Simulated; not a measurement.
# Hf, mode at q = (0, 0, -0.5) of 85.2i cm⁻¹, pattern of space group no. 63: energy from the parent against largest atomic shift, fitted and tested on a withheld row

System: Hf, mode at q = (0, 0, -0.5) of 85.2i cm⁻¹, pattern of space group no. 63, 2 Hf in the cell. Cell as run: a = 2.970, b = 2.970, c = 4.849 Å, angles 90.0, 90.0, 109.5°, 2 atoms. From the study “What Hf (Im-3m, 1 atom in the cell) distorts into”.

Method: DFT LDA, scalar-relativistic, plane waves, norm-conserving pseudopotentials. Settings shared by all rows: cutoff 789.13 eV, Methfessel-Paxton occupations, smearing width 0.15 eV. Each path keeps the symmetry of its pattern, so a lower phase may lie along a pattern not tried. Spin-orbit coupling is left out, which can matter for the heavy elements here. A phonon run warned that its eigensolver left some bands unconverged in a pass.

Computed values, one withheld:

| largest atomic shift (Å) | energy from the parent (meV/atom) |
| --- | --- |
| 0 | 0.0 |
| 0.04 | -3.2 |
| 0.08 | -12.6 |
| 0.14 | ? |
| 0.22 | -60.7 |
| 0.32 | -67.7 |
| 0.45 | -2.9 |
| 0.6 | 163.6 |

Fit the rows given and predict the energy from the parent at largest atomic shift = 0.14 Å.

**Law.** Measured from the parent, where it is zero, the energy is expanded in even powers of the amplitude, as for a mode whose two signs are alike. In symbols, E = c2 u² + c4 u⁴ + c6 u⁶, with energy from the parent in meV/atom.

**Fit.** Least squares on 6 rows gives c2 = -1704.53, c4 = 11423.5 and c6 = -15075.7.

| largest atomic shift (Å) | computed | fit | computed − fit |
| --- | --- | --- | --- |
| 0.04 | -3.2 | -2.70 | -0.50 |
| 0.08 | -12.6 | -10.45 | -2.15 |
| 0.22 | -60.7 | -57.45 | -3.25 |
| 0.32 | -67.7 | -70.95 | 3.25 |
| 0.45 | -2.9 | -1.92 | -0.98 |
| 0.6 | 163.6 | 163.48 | 0.12 |

The quadratic term is negative, so the parent is unstable along this mode; the fit's minimum lies at u = 0.302 Å, 71.9 meV/atom down.

**Prediction.** At largest atomic shift = 0.14 Å the law predicts -29.13 meV/atom. The computed value is -34.0 meV/atom, 4.87 below the prediction (16.7 % of it). The row lies between fitted rows, so this is an interpolation. The miss is 2.3 times the rms residual of the fit, 2.12.

So the prediction fails: the law follows the fitted rows but not this one.

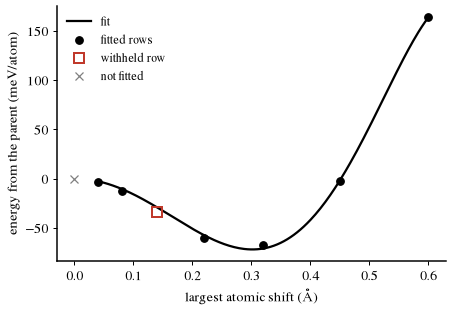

The rows, the fitted law and the withheld row.

Measured cost of this study's runs, whether or not they are used above (LDA, Hf, cutoff 789.1 eV), all on 4 threads of Arm Neoverse N1, shared host:

| run | atoms | k-mesh | q-mesh | runs | wall time |
| --- | --- | --- | --- | --- | --- |
| SCF | 1 | 8×8×8 | – | 1 | 0.56 s |
| cell relaxation | 1 | 8×8×8 | – | 1 | 3.1 s |
| cell relaxation | 1 | 16×16×16 | – | 2 | 12 to 14 s each |
| DFPT phonons | 1 | 16×16×16 | 4×4×4 | 3 | 4.5 to 4.9 min each |
| SCF | 1 | 16×16×16 | – | 3 | 3.3 to 5.8 s each |
| SCF | 2 | 14×14×8 | – | 8 | 16 to 18 s each |

[Hosts, paths, dates, database ids (printed as entryN), source tags and the programs' standing remarks are cut or masked in the printed files.]
